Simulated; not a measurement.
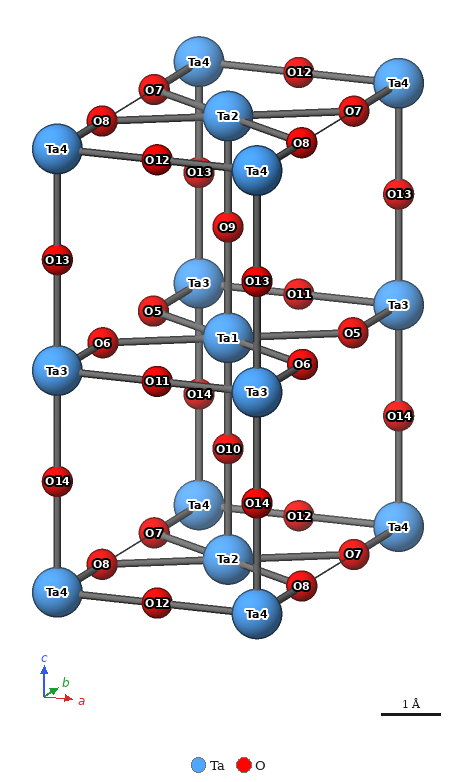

Figure 1. The input geometry (ball-and-stick view of the cell of the calculation, seen slightly off an axis; atoms are numbered from 1 in the order of the input).

**Ta$_{2}$O$_{5}$: geometry relaxation (part 1 of 2)**

The run: geometry relaxation of Ta$_{2}$O$_{5}$ (Pccm, 14 atoms in the cell). Method and program: DFT PBE, scalar-relativistic, plane waves, PAW, no spin polarisation.

The structure derives from an entry of the Crystallography Open Database. It belongs to a series of runs on one base structure; here: structure reported for this formula (Pccm, No. 49). Figures and captions count atoms from 1; the log counts them from 0 in places.

## Input file
```yaml
crystal:
  lattice:
    - [3.677, 0.0, 0.0]
    - [0.0, 6.217, 0.0]
    - [0.0, 0.0, 7.794]
  atoms:
    - { symbol: Ta, position: [0.5, 0.5, 0.5] }
    - { symbol: Ta, position: [0.5, 0.5, 0.0] }
    - { symbol: Ta, position: [0.0, 0.0, 0.5] }
    - { symbol: Ta, position: [0.0, 0.0, 0.0] }
    - { symbol: O, position: [0.998, 0.681, 0.5] }
    - { symbol: O, position: [0.002, 0.319, 0.5] }
    - { symbol: O, position: [0.002, 0.681, 0.0] }
    - { symbol: O, position: [0.998, 0.319, 0.0] }
    - { symbol: O, position: [0.5, 0.5, 0.75] }
    - { symbol: O, position: [0.5, 0.5, 0.25] }
    - { symbol: O, position: [0.5, 0.0, 0.5] }
    - { symbol: O, position: [0.5, 0.0, 0.0] }
    - { symbol: O, position: [0.0, 0.0, 0.75] }
    - { symbol: O, position: [0.0, 0.0, 0.25] }
basis:
  ecutwfc: 420
kpoints:
  mp_grid: { grid: [6, 4, 2] }
hamiltonian:
  xc: pbe
scf:
  occupations: { method: gaussian, width: 0.1 }
  lower_state_search: "off"
output:
  forces: true
  stress: true
  eigenvalues: true
relax:
  adjacent_minimum: "off"
  f_tol: 0.04
  max_steps: 70
  cell: { stress_tol: 0.4 }
```

Run on 1 thread of Intel Xeon @ 2.90GHz (Ice Lake), 192 GiB of memory available, shared host.

Launch command:
```bash
dft run input.yaml --threads 1 --pin off --max-ram 2560MiB --backend cpu --events-out ev --progress --plain --runs-dir out
```

## Log
```
Engine: dft, x86_64-unknown-linux-gnu
Pseudopotentials: kind: paw
Pseudopotential: Ta, paw, valence charge 13, recommended cutoff 420 eV (normal), Ta.paw
Pseudopotential: O, paw, valence charge 6, recommended cutoff 420 eV (normal), O.paw
Functional definition: PBE
  parameter kappa = 0.804
  parameter beta = 0.06672455060314922
  exchange = pbe_x(kappa = kappa, mu = beta*pi^2/3)
  correlation = pbe_c(beta = beta)
Crystal: 14 atoms, lattice volume = 178.170 Å³
Basis set: ecut = 420 eV, 3487 PW (Γ), exchange–correlation on 50×90×108 points (8 copies of the dense FFT grid, shifted against one another)
Bands: 70, of which v1, the nominal top of the filled ones, is band 56 counted from 1 (55 counted from 0)
Symmetry: 8 space group operations
Space group: Pccm (ITA 49), of the structure as read, at distance tolerance 5.6e-5 Å
k-points: 24 of 48
Non-local potential: Ta, projectors of the file, l = 0: 3, l = 1: 2, l = 2: 2, l = 3: 1
Non-local potential: O, projectors of the file, l = 0: 2, l = 1: 2, l = 2: 1
PAW form: soft (Blöchl's): semilocal exchange-correlation on the pseudo side does not see the compensation charge
PAW one-centre angular grid: Ta, 590 points (default); XC on 64 Gauss nodes
PAW one-centre angular grid: O, 110 points (default); XC on 64 Gauss nodes
Initial density: superposition of atomic densities (neutral atoms: chi_scale 0, normalization atom), corrected by the library's trained network
Initial wavefunctions: pseudopotential atomic-orbital guess
Functional: x = pbe(κ = 0.804, μ = 0.2195149727645171), c = pbe(β = 0.06672455060314922)
SCF iter   1: F=—  HF=-45413.449012 eV  |F-HF|=—  |Δ(HF+E_count)|=         —  Δρ=8.26e-3  dr2=1.51e-1  ethr=1.77e-3  ⟨swp⟩=5.6  Hψ=6484  notcnv=0  defer=26
preconditioner: auto → Resta (q_TF=auto, 2.525 Å⁻¹)  ε∞=6.2  [insulator: Δε(μ)=0.538 eV  Ē_g=10.876 eV  σ=0.100 eV  W_gap=1.00  n_scr=44 (ndim 8)  ℏωp=24.9 eV  f_vac=0.093  D(μ)=0.00/eV (n_scr^D=0)  ε∞_Penn≈6.2]
SCF iter   2: F=—  HF=-45413.421391 eV  |F-HF|=—  |Δ(HF+E_count)|=   2.76e-2  Δρ=4.12e-3  dr2=2.63e-2  ethr=1.35e-4  ⟨swp⟩=2.0  Hψ=2540  notcnv=0  defer=56
SCF iter   3: F=—  HF=-45413.418186 eV  |F-HF|=—  |Δ(HF+E_count)|=   3.20e-3  Δρ=2.02e-3  dr2=9.11e-3  ethr=2.35e-5  ⟨swp⟩=2.0  Hψ=2131  notcnv=0  defer=56
SCF iter   4: F=—  HF=-45413.417398 eV  |F-HF|=—  |Δ(HF+E_count)|=   7.89e-4  Δρ=5.31e-4  dr2=5.38e-4  ethr=8.13e-6  ⟨swp⟩=2.2  Hψ=2388  notcnv=0  defer=56
SCF iter   5: F=—  HF=-45413.417528 eV  |F-HF|=—  |Δ(HF+E_count)|=   1.31e-4  Δρ=4.47e-4  dr2=3.35e-4  ethr=4.81e-7  ⟨swp⟩=2.0  Hψ=2670  notcnv=0  defer=56
SCF iter   6: F=—  HF=-45413.417488 eV  |F-HF|=—  |Δ(HF+E_count)|=   4.09e-5  Δρ=1.03e-4  dr2=2.21e-5  ethr=2.99e-7  ⟨swp⟩=2.0  Hψ=2424  notcnv=0  defer=56
SCF iter   7: F=—  HF=-45413.417708 eV  |F-HF|=—  |Δ(HF+E_count)|=   2.20e-4  Δρ=6.53e-5  dr2=6.66e-6  ethr=1.97e-8  ⟨swp⟩=2.2  Hψ=2809  notcnv=0  defer=56
SCF iter   8: F=—  HF=-45413.417709 eV  |F-HF|=—  |Δ(HF+E_count)|=   1.04e-6  Δρ=2.70e-5  dr2=1.53e-6  ethr=5.95e-9  ⟨swp⟩=2.0  Hψ=2416  notcnv=0  defer=56
SCF iter   9: F=—  HF=-45413.417709 eV  |F-HF|=—  |Δ(HF+E_count)|=   6.84e-8  Δρ=8.93e-6  dr2=1.29e-7  ethr=1.36e-9  ⟨swp⟩=2.0  Hψ=2345  notcnv=0  defer=56
SCF iter  10: F=-45413.417709 eV  HF=-45413.417709 eV  |F-HF|=6.82e-9  |Δ(HF+E_count)|=   1.04e-7  Δρ=1.72e-6  dr2=8.69e-9  ethr=8.93e-11  ⟨swp⟩=10.0  Hψ=6582  notcnv=0
SCF 1 converged in 10 iterations: F = -45413.417709 eV  dr2 = 8.69e-9
  greatest PAW one-centre occupation: 0.999 electrons in one spin orbital (limit 2), on the Ta atom at site 3 (counted from 0), in its partial waves of l = 0
relax step   1: F+E_penalty+E_count = -45413.41770873 eV  Δ(F+E_penalty+E_count) = +0.000e0 eV  max|allowed force component| = 8.508e-1 eV/Å  Δτ_max = 0.0000 Å  P = +8.595 GPa  Ω = 178.170 Å³  (10 SCF iters, dr2 threshold 1.00e-7 eV, accepted)
Crystal: 14 atoms, lattice volume = 187.233 Å³
Basis set: ecut = 420 eV, 3639 PW (Γ), exchange–correlation on 50×90×108 points (8 copies of the dense FFT grid, shifted against one another)
Initial density: handed on by an earlier stage of this run
Initial wavefunctions: those handed on with the density
iter 1 solved again at ethr=2.05e-4 eV; its pass at ethr=3.10e-3 eV (dr2=2.29e-1 eV) is discarded
SCF iter   1: F=—  HF=-45413.852802 eV  |F-HF|=—  |Δ(HF+E_count)|=         —  Δρ=1.09e-2  dr2=2.33e-1  ethr=2.05e-4  ⟨swp⟩=1.5  Hψ=7940  notcnv=0
preconditioner: auto → LDOS  [metal: Δε(μ)=0.052 eV  Ē_g=10.475 eV  σ=0.100 eV  W_gap=0.28  n_scr=44 (ndim 8)  ℏωp=24.3 eV  f_vac=0.115  D(μ)=1.65/eV (n_scr^D=8)  β→1.0]
SCF iter   2: F=—  HF=-45414.016682 eV  |F-HF|=—  |Δ(HF+E_count)|=   1.64e-1  Δρ=2.28e-2  dr2=9.32e-1  ethr=2.05e-4  ⟨swp⟩=3.4  Hψ=3719  notcnv=0  defer=1  recentre
preconditioner: auto → Resta (q_TF=auto, 2.504 Å⁻¹)  ε∞=6.3  [insulator: Δε(μ)=0.264 eV  Ē_g=10.588 eV  σ=0.100 eV  W_gap=0.94  n_scr=44 (ndim 8)  ℏωp=24.3 eV  f_vac=0.104  D(μ)=0.28/eV (n_scr^D=0)  ε∞_Penn≈6.3  β→0.5]
SCF iter   3: F=—  HF=-45413.804753 eV  |F-HF|=—  |Δ(HF+E_count)|=   2.12e-1  Δρ=2.80e-3  dr2=1.17e-2  ethr=2.05e-4  ⟨swp⟩=2.0  Hψ=3057  notcnv=0  defer=132
SCF iter   4: F=—  HF=-45413.803586 eV  |F-HF|=—  |Δ(HF+E_count)|=   1.17e-3  Δρ=1.27e-3  dr2=3.39e-3  ethr=1.05e-5  ⟨swp⟩=2.0  Hψ=2188  notcnv=0  defer=135
SCF iter   5: F=—  HF=-45413.803617 eV  |F-HF|=—  |Δ(HF+E_count)|=   3.08e-5  Δρ=4.11e-4  dr2=3.52e-4  ethr=3.03e-6  ⟨swp⟩=2.1  Hψ=2391  notcnv=0  defer=135
SCF iter   6: F=—  HF=-45413.803702 eV  |F-HF|=—  |Δ(HF+E_count)|=   8.58e-5  Δρ=2.18e-4  dr2=9.30e-5  ethr=3.14e-7  ⟨swp⟩=2.0  Hψ=2404  notcnv=0  defer=134
SCF iter   7: F=—  HF=-45413.803716 eV  |F-HF|=—  |Δ(HF+E_count)|=   1.32e-5  Δρ=8.19e-5  dr2=1.08e-5  ethr=8.30e-8  ⟨swp⟩=2.0  Hψ=2474  notcnv=0  defer=134
SCF iter   8: F=-45413.803719 eV  HF=-45413.803718 eV  |F-HF|=1.33e-6  |Δ(HF+E_count)|=   2.44e-6  Δρ=2.76e-5  dr2=1.39e-6  ethr=1.25e-9  ⟨swp⟩=9.3  Hψ=7918  notcnv=0
SCF 2 converged in 8 iterations: F = -45413.803719 eV  dr2 = 1.39e-6
relax step   2: F+E_penalty+E_count = -45413.80371935 eV  Δ(F+E_penalty+E_count) = -3.860e-1 eV  max|allowed force component| = 6.234e-1 eV/Å  Δτ_max = 0.0084 Å  P = -1.163 GPa  Ω = 187.233 Å³  energy of the carried Pulay correction = -3.689e-2 eV  (8 SCF iters, dr2 threshold 1.40e-6 eV, accepted)
Crystal: 14 atoms, lattice volume = 186.629 Å³
Basis set: ecut = 420 eV, 3621 PW (Γ), exchange–correlation on 50×90×108 points (8 copies of the dense FFT grid, shifted against one another)
iter 1 solved again at ethr=3.98e-6 eV; its pass at ethr=3.10e-3 eV (dr2=4.45e-3 eV) is discarded
SCF iter   1: F=—  HF=-45413.835444 eV  |F-HF|=—  |Δ(HF+E_count)|=         —  Δρ=1.43e-3  dr2=4.61e-3  ethr=3.98e-6  ⟨swp⟩=2.2  Hψ=6836  notcnv=0
preconditioner: auto → Resta (q_TF=auto, 2.506 Å⁻¹)  ε∞=6.3  [insulator: Δε(μ)=0.267 eV  Ē_g=10.538 eV  σ=0.100 eV  W_gap=0.94  n_scr=44 (ndim 8)  ℏωp=24.3 eV  f_vac=0.105  D(μ)=0.24/eV (n_scr^D=0)  ε∞_Penn≈6.3]
SCF iter   2: F=—  HF=-45413.834577 eV  |F-HF|=—  |Δ(HF+E_count)|=   8.67e-4  Δρ=6.74e-4  dr2=1.16e-3  ethr=3.98e-6  ⟨swp⟩=2.0  Hψ=2206  notcnv=0
SCF iter   3: F=—  HF=-45413.834477 eV  |F-HF|=—  |Δ(HF+E_count)|=   9.96e-5  Δρ=3.92e-4  dr2=3.00e-4  ethr=1.04e-6  ⟨swp⟩=2.0  Hψ=2422  notcnv=0
SCF iter   4: F=—  HF=-45413.834413 eV  |F-HF|=—  |Δ(HF+E_count)|=   6.42e-5  Δρ=8.77e-5  dr2=1.92e-5  ethr=2.67e-7  ⟨swp⟩=2.0  Hψ=2526  notcnv=0
SCF iter   5: F=—  HF=-45413.834413 eV  |F-HF|=—  |Δ(HF+E_count)|=   1.27e-7  Δρ=3.49e-5  dr2=3.01e-6  ethr=1.71e-8  ⟨swp⟩=2.0  Hψ=2400  notcnv=0
SCF iter   6: F=—  HF=-45413.834414 eV  |F-HF|=—  |Δ(HF+E_count)|=   6.62e-7  Δρ=3.04e-5  dr2=1.42e-6  ethr=1.25e-9  ⟨swp⟩=7.2  Hψ=6834  notcnv=0
SCF iter   7: F=-45413.834414 eV  HF=-45413.834413 eV  |F-HF|=6.71e-8  |Δ(HF+E_count)|=   1.80e-8  Δρ=5.46e-6  dr2=5.14e-8  ethr=1.25e-9  ⟨swp⟩=4.8  Hψ=5725  notcnv=0
SCF 3 converged in 7 iterations: F = -45413.834414 eV  dr2 = 5.14e-8
relax step   3: F+E_penalty+E_count = -45413.83441356 eV  Δ(F+E_penalty+E_count) = -3.069e-2 eV  max|allowed force component| = 6.119e-2 eV/Å  Δτ_max = 0.0163 Å  P = -0.434 GPa  Ω = 186.629 Å³  energy of the carried Pulay correction = -3.448e-2 eV  (7 SCF iters, dr2 threshold 1.40e-6 eV, accepted)
Crystal: 14 atoms, lattice volume = 186.478 Å³
Basis set: ecut = 420 eV, 3613 PW (Γ), exchange–correlation on 50×90×108 points (8 copies of the dense FFT grid, shifted against one another)
iter 1 solved again at ethr=8.67e-7 eV; its pass at ethr=3.10e-3 eV (dr2=9.71e-4 eV) is discarded
SCF iter   1: F=—  HF=-45413.839003 eV  |F-HF|=—  |Δ(HF+E_count)|=         —  Δρ=8.74e-4  dr2=1.22e-3  ethr=8.67e-7  ⟨swp⟩=2.8  Hψ=7908  notcnv=0
preconditioner: auto → Resta (q_TF=auto, 2.506 Å⁻¹)  ε∞=6.3  [insulator: Δε(μ)=0.313 eV  Ē_g=10.563 eV  σ=0.100 eV  W_gap=0.97  n_scr=44 (ndim 8)  ℏωp=24.3 eV  f_vac=0.106  D(μ)=0.12/eV (n_scr^D=0)  ε∞_Penn≈6.3]
SCF iter   2: F=—  HF=-45413.838822 eV  |F-HF|=—  |Δ(HF+E_count)|=   1.81e-4  Δρ=3.52e-4  dr2=1.99e-4  ethr=8.67e-7  ⟨swp⟩=2.0  Hψ=2542  notcnv=0
SCF iter   3: F=—  HF=-45413.838783 eV  |F-HF|=—  |Δ(HF+E_count)|=   3.80e-5  Δρ=1.68e-4  dr2=5.56e-5  ethr=1.78e-7  ⟨swp⟩=2.3  Hψ=2359  notcnv=0
SCF iter   4: F=—  HF=-45413.838772 eV  |F-HF|=—  |Δ(HF+E_count)|=   1.10e-5  Δρ=5.36e-5  dr2=5.13e-6  ethr=4.97e-8  ⟨swp⟩=2.1  Hψ=2404  notcnv=0
SCF iter   5: F=—  HF=-45413.838772 eV  |F-HF|=—  |Δ(HF+E_count)|=   1.31e-7  Δρ=2.50e-5  dr2=1.56e-6  ethr=1.25e-9  ⟨swp⟩=7.5  Hψ=7007  notcnv=0
SCF iter   6: F=-45413.838773 eV  HF=-45413.838772 eV  |F-HF|=4.38e-8  |Δ(HF+E_count)|=   1.33e-7  Δρ=7.16e-6  dr2=1.85e-7  ethr=1.25e-9  ⟨swp⟩=4.2  Hψ=5267  notcnv=0
SCF 4 converged in 6 iterations: F = -45413.838773 eV  dr2 = 1.85e-7
relax step   4: F+E_penalty+E_count = -45413.83877254 eV  Δ(F+E_penalty+E_count) = -4.359e-3 eV  max|allowed force component| = 1.223e-2 eV/Å  Δτ_max = 0.0014 Å  P = +0.066 GPa  Ω = 186.478 Å³  energy of the carried Pulay correction = -3.388e-2 eV  (6 SCF iters, dr2 threshold 1.40e-6 eV, accepted)
Initial wavefunctions: pseudopotential atomic-orbital guess (no wavefunctions were taken with the density)
iter 1 solved again at ethr=1.08e-7 eV; its pass at ethr=3.10e-3 eV (dr2=1.21e-4 eV) is discarded
SCF iter   1: F=—  HF=-45413.891187 eV  |F-HF|=—  |Δ(HF+E_count)|=         —  Δρ=6.65e-4  dr2=1.12e-4  ethr=1.08e-7  ⟨swp⟩=3.0  Hψ=10734  notcnv=0
preconditioner: auto → Resta (q_TF=auto, 2.506 Å⁻¹)  ε∞=6.3  [insulator: Δε(μ)=0.317 eV  Ē_g=10.563 eV  σ=0.100 eV  W_gap=0.97  n_scr=44 (ndim 8)  ℏωp=24.3 eV  f_vac=0.106  D(μ)=0.11/eV (n_scr^D=0)  ε∞_Penn≈6.3]
SCF iter   2: F=—  HF=-45413.892760 eV  |F-HF|=—  |Δ(HF+E_count)|=   1.57e-3  Δρ=3.29e-4  dr2=3.49e-5  ethr=9.97e-8  ⟨swp⟩=2.0  Hψ=2630  notcnv=0
SCF iter   3: F=—  HF=-45413.893319 eV  |F-HF|=—  |Δ(HF+E_count)|=   5.59e-4  Δρ=1.44e-4  dr2=4.49e-6  ethr=3.11e-8  ⟨swp⟩=2.2  Hψ=2811  notcnv=0
SCF iter   4: F=—  HF=-45413.893418 eV  |F-HF|=—  |Δ(HF+E_count)|=   9.89e-5  Δρ=1.51e-5  dr2=3.01e-7  ethr=4.01e-9  ⟨swp⟩=2.0  Hψ=2640  notcnv=0
SCF iter   5: F=—  HF=-45413.893418 eV  |F-HF|=—  |Δ(HF+E_count)|=   3.77e-8  Δρ=8.37e-6  dr2=9.45e-8  ethr=2.69e-10  ⟨swp⟩=2.0  Hψ=2544  notcnv=0
SCF iter   6: F=—  HF=-45413.893418 eV  |F-HF|=—  |Δ(HF+E_count)|=   4.61e-9  Δρ=3.07e-6  dr2=1.31e-8  ethr=8.44e-11  ⟨swp⟩=2.0  Hψ=2228  notcnv=0
SCF iter   7: F=-45413.893418 eV  HF=-45413.893418 eV  |F-HF|=4.51e-10  |Δ(HF+E_count)|=   1.94e-9  Δρ=9.63e-7  dr2=1.57e-9  ethr=8.00e-12  ⟨swp⟩=4.9  Hψ=5489  notcnv=0
SCF 5 converged in 7 iterations: F = -45413.893418 eV  dr2 = 1.57e-9
relax step   5: F+E_penalty+E_count = -45413.89341798 eV  Δ(F+E_penalty+E_count) = -5.465e-2 eV  max|allowed force component| = 1.227e-2 eV/Å  Δτ_max = 0.0000 Å  P = +0.542 GPa  Ω = 186.478 Å³  stress off target by 1.04e0 GPa  SCF on the basis re-selected at this cell (its energy is not comparable with the rows above)  (7 SCF iters)
basis re-selected at this cell: Δ(F+E_penalty+E_count) = -5.465e-2 eV, ΔP = +0.475 GPa vs the last step (what re-selecting the basis moved, of the pressure what is left beyond the Pulay correction that the steps carried, after the strain that the cell walked since its last selection, with what the two solves' SCF thresholds leave and, on support functions, any second-order correction that the steps lacked; it is no measure of the basis error at this ecutwfc). This SCF's stress stands 1.04e0 GPa from its target on what of the cell is left free (relax.cell.stress_tol is 4.00e-1 GPa) and its largest allowed force component is 1.23e-2 eV/Å (relax.f_tol is 4.00e-2 eV/Å): not within both, so this SCF does not close the relaxation
Crystal: 14 atoms, lattice volume = 187.033 Å³
Basis set: ecut = 420 eV, 3629 PW (Γ), exchange–correlation on 50×90×108 points (8 copies of the dense FFT grid, shifted against one another)
iter 1 solved again at ethr=7.38e-7 eV; its pass at ethr=3.10e-3 eV (dr2=8.27e-4 eV) is discarded
SCF iter   1: F=—  HF=-45413.893561 eV  |F-HF|=—  |Δ(HF+E_count)|=         —  Δρ=6.42e-4  dr2=7.81e-4  ethr=7.38e-7  ⟨swp⟩=2.6  Hψ=7588  notcnv=0
preconditioner: auto → Resta (q_TF=auto, 2.505 Å⁻¹)  ε∞=6.3  [insulator: Δε(μ)=0.308 eV  Ē_g=10.549 eV  σ=0.100 eV  W_gap=0.97  n_scr=44 (ndim 8)  ℏωp=24.3 eV  f_vac=0.109  D(μ)=0.13/eV (n_scr^D=0)  ε∞_Penn≈6.3]
SCF iter   2: F=—  HF=-45413.893480 eV  |F-HF|=—  |Δ(HF+E_count)|=   8.12e-5  Δρ=2.84e-4  dr2=1.59e-4  ethr=6.97e-7  ⟨swp⟩=2.0  Hψ=2557  notcnv=0
SCF iter   3: F=—  HF=-45413.893455 eV  |F-HF|=—  |Δ(HF+E_count)|=   2.54e-5  Δρ=1.45e-4  dr2=5.17e-5  ethr=1.42e-7  ⟨swp⟩=2.0  Hψ=2225  notcnv=0
SCF iter   4: F=—  HF=-45413.893448 eV  |F-HF|=—  |Δ(HF+E_count)|=   6.89e-6  Δρ=3.59e-5  dr2=3.03e-6  ethr=4.61e-8  ⟨swp⟩=2.1  Hψ=2497  notcnv=0
SCF iter   5: F=—  HF=-45413.893449 eV  |F-HF|=—  |Δ(HF+E_count)|=   1.23e-6  Δρ=3.08e-5  dr2=1.61e-6  ethr=1.25e-9  ⟨swp⟩=7.4  Hψ=6828  notcnv=0
SCF iter   6: F=-45413.893449 eV  HF=-45413.893449 eV  |F-HF|=4.28e-8  |Δ(HF+E_count)|=   1.26e-7  Δρ=6.96e-6  dr2=8.81e-8  ethr=1.25e-9  ⟨swp⟩=5.3  Hψ=5759  notcnv=0
SCF 6 converged in 6 iterations: F = -45413.893449 eV  dr2 = 8.81e-8
relax step   6: F+E_penalty+E_count = -45413.89344902 eV  Δ(F+E_penalty+E_count) = -3.105e-5 eV  max|allowed force component| = 9.666e-3 eV/Å  Δτ_max = 0.0011 Å  P = +0.129 GPa  Ω = 187.033 Å³  energy of the carried Pulay correction = -2.254e-3 eV  (6 SCF iters, dr2 threshold 1.40e-6 eV, accepted)
iter 1 solved again at ethr=2.28e-8 eV; its pass at ethr=3.10e-3 eV (dr2=2.55e-5 eV) is discarded
SCF iter   1: F=—  HF=-45413.895490 eV  |F-HF|=—  |Δ(HF+E_count)|=         —  Δρ=7.43e-5  dr2=7.93e-7  ethr=2.28e-8  ⟨swp⟩=4.0  Hψ=11659  notcnv=0
preconditioner: auto → Resta (q_TF=auto, 2.505 Å⁻¹)  ε∞=6.3  [insulator: Δε(μ)=0.320 eV  Ē_g=10.550 eV  σ=0.100 eV  W_gap=0.98  n_scr=44 (ndim 8)  ℏωp=24.3 eV  f_vac=0.108  D(μ)=0.11/eV (n_scr^D=0)  ε∞_Penn≈6.3]
SCF iter   2: F=—  HF=-45413.895693 eV  |F-HF|=—  |Δ(HF+E_count)|=   2.03e-4  Δρ=3.90e-5  dr2=4.69e-7  ethr=7.08e-10  ⟨swp⟩=3.0  Hψ=4029  notcnv=0
SCF iter   3: F=—  HF=-45413.895721 eV  |F-HF|=—  |Δ(HF+E_count)|=   2.83e-5  Δρ=2.21e-5  dr2=7.15e-8  ethr=4.19e-10  ⟨swp⟩=2.0  Hψ=2378  notcnv=0
SCF iter   4: F=—  HF=-45413.895736 eV  |F-HF|=—  |Δ(HF+E_count)|=   1.48e-5  Δρ=4.33e-6  dr2=9.27e-9  ethr=6.39e-11  ⟨swp⟩=2.0  Hψ=2328  notcnv=0
SCF iter   5: F=-45413.895736 eV  HF=-45413.895736 eV  |F-HF|=7.20e-9  |Δ(HF+E_count)|=   5.16e-7  Δρ=1.04e-6  dr2=2.56e-9  ethr=8.00e-12  ⟨swp⟩=5.4  Hψ=5488  notcnv=0
SCF 7 converged in 5 iterations: F = -45413.895736 eV  dr2 = 2.56e-9
relax step   7: F+E_penalty+E_count = -45413.89573639 eV  Δ(F+E_penalty+E_count) = -2.287e-3 eV  max|allowed force component| = 9.676e-3 eV/Å  Δτ_max = 0.0000 Å  P = +0.138 GPa  Ω = 187.033 Å³  stress off target by 2.20e-1 GPa  SCF on the basis re-selected at this cell (its energy is not comparable with the rows above)  (5 SCF iters)
```

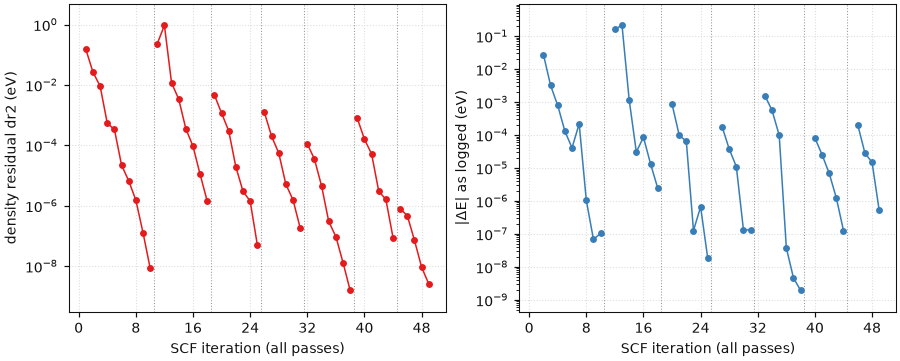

Figure 2. Convergence of the self-consistent field: density residual dr2 and size of the energy change against the SCF iteration. The dotted lines part the SCF passes of the relaxation: geometry steps, rejected trials and re-solves on a re-selected basis. The 7 passes take 5 to 10 iterations each, 49 in all.

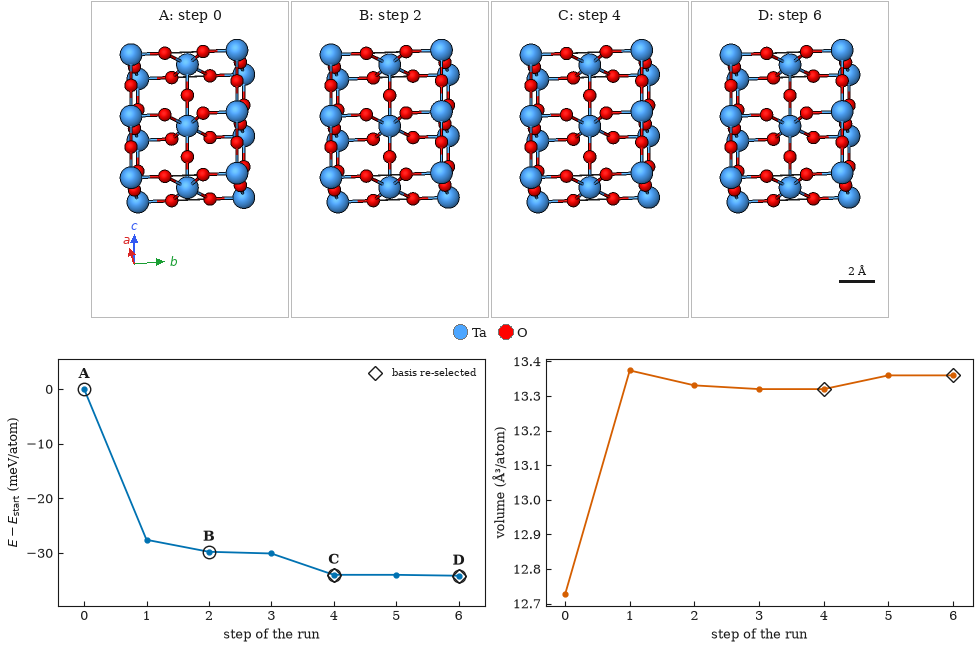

Figure 3. Frames of the relaxation (ball-and-stick view of the cell of the calculation, seen at an oblique angle) above the curves, on which the letters mark them (the first geometry is step 0 here and step 1 in the log).

Cost: the PBE cell relaxation behind this (14 atoms in its input) needed 2.5 min of wall time on one thread of Intel Xeon Platinum 8375C (Ice Lake). The machine was shared with other jobs. The program was a development build.
